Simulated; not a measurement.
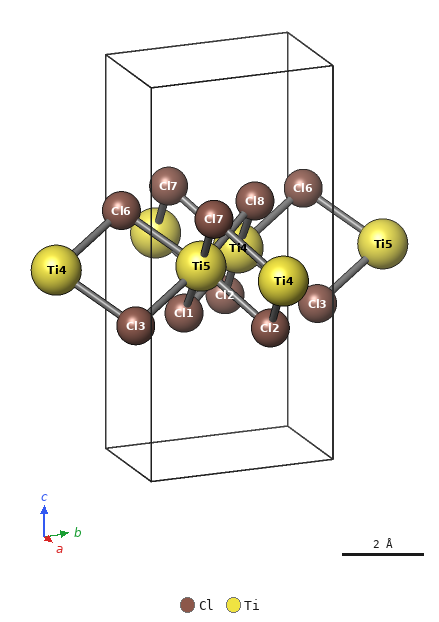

The structure as given in the input (ball-and-stick view of the cell of the calculation, with the vacuum cut short, seen slightly off an axis; bonded neighbours outside the cell are drawn too; atoms are numbered from 1 in the order of the input). An atom can appear more than once, as a periodic image.

**Run report: TiCl3, band-structure calculation (part 1 of 2)**

System: TiCl3 (slab, 8 atoms in the cell).
Method: DFT PBE+D3(BJ), scalar-relativistic, plane waves, PAW, spin-polarised.

The structure derives from a Materials Project entry. It belongs to a series of runs on one base structure; here: field of -0.20 V/A along the normal, atoms held. Figures and captions count atoms from 1; the log counts them from 0 in places.

## The program's output
```
Engine: dft, x86_64-unknown-linux-gnu
Pseudopotentials: kind: paw
Pseudopotential: Cl, paw, valence charge 7, recommended cutoff 420 eV (normal), Cl.paw
Pseudopotential: Ti, paw, valence charge 12, recommended cutoff 420 eV (normal), Ti.paw
Functional definition: PBE
  parameter kappa = 0.804
  parameter beta = 0.06672455060314922
  exchange = pbe_x(kappa = kappa, mu = beta*pi^2/3)
  correlation = pbe_c(beta = beta)
Crystal: 8 atoms, lattice volume = 977.762 Å³
Basis set: ecut = 420 eV, 19007 PW (Γ), exchange–correlation on 80×80×432 points (8 copies of the dense FFT grid, shifted against one another)
Bands: 42, of which v1, the nominal top of the filled ones, is band 33 counted from 1 (32 counted from 0)
Symmetry: 2 space group operations
k-points: 21 of 64 (time reversal used)
Non-local potential: Cl, projectors of the file, l = 0: 2, l = 1: 2, l = 2: 2
Non-local potential: Ti, projectors of the file, l = 0: 3, l = 1: 2, l = 2: 3, l = 3: 1
PAW form: soft (Blöchl's): semilocal exchange-correlation on the pseudo side does not see the compensation charge
PAW one-centre angular grid: Cl, 110 points (default); XC on 64 Gauss nodes
PAW one-centre angular grid: Ti, 590 points (default); XC on 64 Gauss nodes
Initial density: superposition of atomic densities (neutral atoms: chi_scale 0, normalization atom, screened)
Starting moments: Σ|m| = 1.62 μB on 2 of 8 sites
Initial wavefunctions: pseudopotential atomic-orbital guess
Functional: x = pbe(κ = 0.804, μ = 0.2195149727645171), c = pbe(β = 0.06672455060314922)
SCF iter   1: F=—  HF=-11491.918812 eV  |F-HF|=—  |Δ(HF+E_count)|=         —  Δρ=9.25e-3 (↑8.72e-3 ↓9.25e-3)  dr2=3.61e0  dr2_m=7.65e-2  M=2.000 μB ∫|m|=2.058 μB  β_m=0.30  ethr=3.10e-3  p=-0.160 e·Å  V_vac-E_F(+/−)=4.06/6.58 eV  ⟨swp⟩=13.6  Hψ=9711  notcnv=0
Mixer restart at iter 1: flushing history
efield: sawtooth ramp at fractional position 0.7815 (placed from the atoms, in the widest stretch of the axis that holds none; the zero of the levels goes with the place), width 0.4370; the density the first Hamiltonian is built on has a dipole p = -0.160 e·Å; `efield.dipole_correction` is off, so that where the cell repeats along the axis the dipole's images put a field D = -2.96e-2 V/Å through it; the planar-averaged density in the ramp window peaks in size at 9.6e-7 e/Å³
preconditioner: auto → LDOS  [metal: Δε(μ)=0.003 eV  Ē_g=9.225 eV  σ=0.100 eV  W_gap=0.02  n_scr=94 (ndim 8)  ℏωp=8.4 eV  f_vac=0.786  D(μ)=4.55/eV (n_scr^D=8)]
spin=Collinear: LDOS preconditioning applied to the charge; magnetization (m = ρ↑ − ρ↓) channel mixes plain (no charge-response kernel on spin).
SCF iter   2: F=—  HF=-11491.061209 eV  |F-HF|=—  |Δ(HF+E_count)|=   8.58e-1  Δρ=6.19e-3 (↑5.57e-3 ↓6.19e-3)  dr2=1.44e0  dr2_m=4.85e-2  M=2.000 μB ∫|m|=2.085 μB  β_m=0.45  ethr=3.10e-3  p=-0.153 e·Å  V_vac-E_F(+/−)=3.77/6.33 eV  ⟨swp⟩=2.8  Hψ=3216  notcnv=0  defer=117
SCF iter   3: F=—  HF=-11490.655525 eV  |F-HF|=—  |Δ(HF+E_count)|=   4.06e-1  Δρ=2.60e-3 (↑2.19e-3 ↓2.60e-3)  dr2=1.79e-1  dr2_m=1.27e-2  M=2.000 μB ∫|m|=2.139 μB  β_m=0.60  ethr=2.18e-3  p=-0.144 e·Å  V_vac-E_F(+/−)=3.74/6.35 eV  ⟨swp⟩=3.8  Hψ=3378  notcnv=0  defer=117
SCF iter   4: F=—  HF=-11490.647215 eV  |F-HF|=—  |Δ(HF+E_count)|=   8.31e-3  Δρ=7.21e-4 (↑7.21e-4 ↓5.30e-4)  dr2=4.99e-3  dr2_m=1.52e-3  M=2.000 μB ∫|m|=2.182 μB  β_m=0.63  ethr=2.72e-4  p=-0.143 e·Å  V_vac-E_F(+/−)=3.83/6.45 eV  ⟨swp⟩=2.4  Hψ=3575  notcnv=0  defer=114
SCF iter   5: F=—  HF=-11490.653418 eV  |F-HF|=—  |Δ(HF+E_count)|=   6.20e-3  Δρ=2.69e-4 (↑2.69e-4 ↓1.50e-4)  dr2=6.60e-4  dr2_m=2.31e-4  M=2.000 μB ∫|m|=2.184 μB  β_m=0.67  ethr=7.56e-6  p=-0.143 e·Å  V_vac-E_F(+/−)=3.83/6.45 eV  ⟨swp⟩=3.0  Hψ=3854  notcnv=0  defer=114
SCF iter   6: F=—  HF=-11490.654446 eV  |F-HF|=—  |Δ(HF+E_count)|=   1.03e-3  Δρ=8.59e-5 (↑8.59e-5 ↓4.76e-5)  dr2=7.41e-5  dr2_m=2.61e-5  M=2.000 μB ∫|m|=2.184 μB  β_m=0.67  ethr=9.99e-7  p=-0.143 e·Å  V_vac-E_F(+/−)=3.81/6.44 eV  ⟨swp⟩=2.6  Hψ=3249  notcnv=0  defer=114
SCF iter   7: F=—  HF=-11490.654473 eV  |F-HF|=—  |Δ(HF+E_count)|=   2.71e-5  Δρ=4.49e-5 (↑4.49e-5 ↓1.98e-5)  dr2=7.56e-6  dr2_m=7.12e-6  M=2.000 μB ∫|m|=2.184 μB  β_m=0.81  ethr=1.12e-7  p=-0.143 e·Å  V_vac-E_F(+/−)=3.82/6.44 eV  ⟨swp⟩=2.9  Hψ=3727  notcnv=0  defer=114
SCF iter   8: F=—  HF=-11490.654505 eV  |F-HF|=—  |Δ(HF+E_count)|=   3.23e-5  Δρ=1.13e-5 (↑1.13e-5 ↓4.58e-6)  dr2=7.59e-7  dr2_m=3.92e-7  M=2.000 μB ∫|m|=2.184 μB  β_m=0.86  ethr=1.15e-8  p=-0.143 e·Å  V_vac-E_F(+/−)=3.82/6.44 eV  ⟨swp⟩=2.7  Hψ=3580  notcnv=0  defer=114
SCF iter   9: F=—  HF=-11490.654506 eV  |F-HF|=—  |Δ(HF+E_count)|=   1.27e-6  Δρ=4.50e-6 (↑4.50e-6 ↓2.45e-6)  dr2=6.26e-7  dr2_m=5.19e-8  M=2.000 μB ∫|m|=2.184 μB  β_m=0.82  ethr=1.15e-9  p=-0.143 e·Å  V_vac-E_F(+/−)=3.82/6.44 eV  ⟨swp⟩=2.9  Hψ=3665  notcnv=0  defer=114
SCF iter  10: F=—  HF=-11490.654506 eV  |F-HF|=—  |Δ(HF+E_count)|=   1.43e-9  Δρ=2.28e-6 (↑2.28e-6 ↓1.07e-6)  dr2=1.23e-7  dr2_m=1.53e-8  M=2.000 μB ∫|m|=2.184 μB  β_m=0.84  ethr=9.49e-10  p=-0.143 e·Å  V_vac-E_F(+/−)=3.82/6.44 eV  ⟨swp⟩=2.4  Hψ=2863  notcnv=0  defer=114
SCF iter  11: F=-11490.654506 eV  HF=-11490.654506 eV  |F-HF|=7.95e-9  |Δ(HF+E_count)|=   1.19e-7  Δρ=1.03e-6 (↑1.03e-6 ↓5.92e-7)  dr2=1.96e-8  dr2_m=2.66e-9  M=2.000 μB ∫|m|=2.184 μB  ethr=1.52e-10  p=-0.143 e·Å  V_vac-E_F(+/−)=3.82/6.44 eV  ⟨swp⟩=19.6  Hψ=17461  notcnv=0
SCF 1 converged in 11 iterations: F = -11490.654506 eV  dr2 = 1.96e-8
  Residual-converged pass: ⟨swp⟩=1.0  Hψ=1935  notcnv=0  max |occ|·‖R‖ = 7.1e-9 eV (tolerance 1.0e-8 eV)  dr2=1.96e-8  dr2_m=2.66e-9  dr2_onsite=2.88e-9  max |Δocc| = 2.0e-12
  greatest PAW one-centre occupation: 0.999 electrons in one spin orbital (limit 2), on the Ti atom at site 4 (counted from 0), in its partial waves of l = 0
```

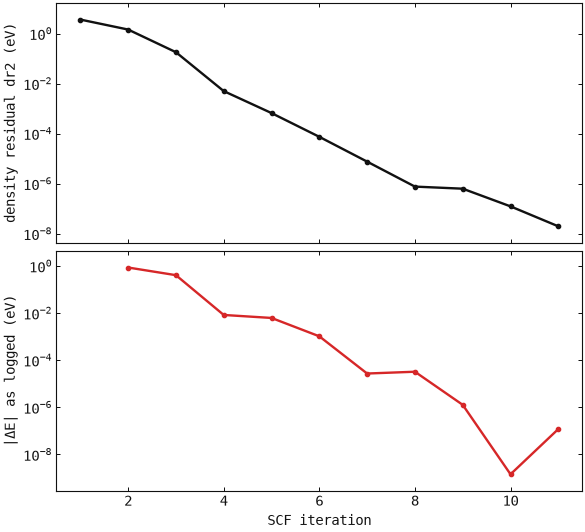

Convergence of the self-consistent field: density residual dr2 and size of the energy change against the SCF iteration. The residual falls at every step.

```
WARN: The output density's exchange-correlation potential varies sharply where the density is thin. Do not read a vacuum level from v_tot or v_xc, or from such a field of the output density. On a cell that repeats whose density bears no net charge and no dipole along the vacuum's axis use v_es (v_loc + v_h of the components); under efield.dipole_correction with no amplitude use v_es + v_field, which holds any external_charges[].barrier, or the levels of the report's work_function block, which leave it out; under a non-zero efield.amplitude the vacuum is tilted and has no level; on a cell that repeats and bears such a dipole with no correction it is tilted too, and efield.dipole_correction with no amplitude gives each side of its ramp a level where efield: is served; in a cell that repeats whose density bears a net charge (total_charge, or a fill off its count) it is curved and has none; of a slab under crystal.periodic whose density bears no net charge use v_es, which has a level on each side, short of where the two are joined; of another it falls or rises all the way out and has none; of a slab beside external_charges read slab_vacuum_level instead, which it has where they leave it neutral. The grid or the basis barely resolves most such structure, and the values can differ between equally converged runs; as a rule a tighter scf.convergence.dr2_threshold does not remove it. Where the density itself ripples (under the LDA too) a higher basis.ecutwfc lessens it. The files hold the spikes' plane waves up to the density's cutoff. Files: v_tot_of_output_density and the like, and their columns of v_z.tsv (output.write_potential); v_xc_of_output_density and the like, and their columns of v_comp_z.tsv (output.write_potential_components). Measured: with its Gaussian average of σ = 0.25 Å subtracted twice, the exchange-correlation potential is over 0.1 eV at 26 of the grid points where the equally averaged density (valence and model cores) is under 1e-3 e/Å³, and 0.225 eV at the most among them, at an averaged density of 1.4e-10 e/Å³. The input density's (outcome.potential() and, of a run that writes arrays, v_tot and v_xc) is over 0.1 eV, so measured, at 6 points of its own thin density, 0.143 eV at the most. See output.write_potential in the manual, Limitations
NSCF: frozen V_eff on 41 k-points
efield: sawtooth ramp at fractional position 0.7815 (kept from the solve that this one continues, or follows in the run), width 0.4370; the density the first Hamiltonian is built on has a dipole p = -0.143 e·Å; `efield.dipole_correction` is off, so that where the cell repeats along the axis the dipole's images put a field D = -2.65e-2 V/Å through it; the planar-averaged density in the ramp window peaks in size at 8.5e-7 e/Å³
SCF converged after 11 iterations
Magnetization: 2.0000 μB (34.0000 up, 32.0000 down)
Absolute magnetization: 2.1806 μB (∫|ρ↑−ρ↓|, with the PAW one-centre terms)
Spin contamination: 0.0120 ħ² per cell (⟨S²⟩ above its minimum at these occupations)
Per-site moments (μB) at R_I (Å): [(0.002306608081868736, 0.9758881696083981), (0.0023066080818685284, 0.9758881696083975), (0.0009070403881029851, 1.0098405887473418), (0.7405342078707028, 0.9758881695563203), (0.7405342078707032, 0.9758881695563204), (0.001225671354477432, 1.0098405887473427), (0.0029881764533472004, 0.9758881695563203), (0.0029881764533472273, 0.9758881695563204)]
Free energy (F): -11490.654506 eV
Harris-Foulkes:  -11490.654506 eV  (|F-HF|=7.95e-9)
Internal energy: -11490.646608 eV  (E = F + TS)
E sigma→0 (E₀):  -11490.650557 eV
Entropy (-TS):   -0.007899 eV (-0.987 meV/atom)
Fermi energy:    -5.182716 eV
Dipole field:    D = -0.026508 V/Å  (p = -0.143235 e·Å, saw-weighted)
Work function:   not extracted (applied field tilts the vacuum); planar V_es + V_field profile in the machine report
Levels:          The Fermi level and band energies are counted from a zero that moves with the ramp; work functions are not
--- Per-component energies (eV) ---
  E_band       = -1333.402805
  E_kinetic    = 1508.711045
  E_local      = -87377.134152  (includes V_loc(G=0)·N_el)
  E_nonlocal   = 186.574965
  E_hartree    = 42822.069024
  E_xc         = -837.195982
  E_vxc        = -975.342735  (∫ρ·V_xc dr)
  E_paw        = -6049.560964  (= ΣΔE_a)
  E_vpaw       = -320.316317  (= ΣTr[D̂ρ^β])
  E_aug_tail   = 0.000796  (compensation charges beyond the density's cutoff)
  E_efield     = -0.028647  (sawtooth field / dipole correction)
  E_vefield    = -0.028647  (∫n·V_field dr)
  E_ewald      = 38257.390161
  E_disp       = -1.472855  (pairwise vdW)
  E_smearing   = -0.007899  (= −TS)
  E_closure    = -0.000000  (closes the sum)
  Σ components = -11490.654506   (vs F -11490.654506, Δ=0.00e0)
--- Forces (eV/Å), atoms counted from 1 ---
  atom   1  Cl     0.00522484     0.02002246     0.03813389
  atom   2  Cl     0.00522484    -0.02002246     0.03813389
  atom   3  Cl    -0.01695021    -0.00000000     0.03764234
  atom   4  Ti     0.00899788    -0.00180216    -0.11699028
  atom   5  Ti     0.00899788     0.00180216    -0.11699028
  atom   6  Cl    -0.01736339    -0.00000000     0.03738703
  atom   7  Cl     0.00293795    -0.01871390     0.04133236
  atom   8  Cl     0.00293795     0.01871390     0.04133236
  max |Σ_I F_I| component: 1.87e-5 eV/Å
```

Timing: the PBE+D3(BJ) single point behind this (8 atoms in its input) took 96 s of wall time on 4 threads of AMD EPYC 7R43 (Zen 3), with a peak memory of 2.6 GiB. The command was `dft run input.yaml --threads 4 --pin off --max-ram 10240MiB --backend cpu --events-out ev --progress --plain --runs-dir out`. The host was shared, so the time is rough. The program was a development build.
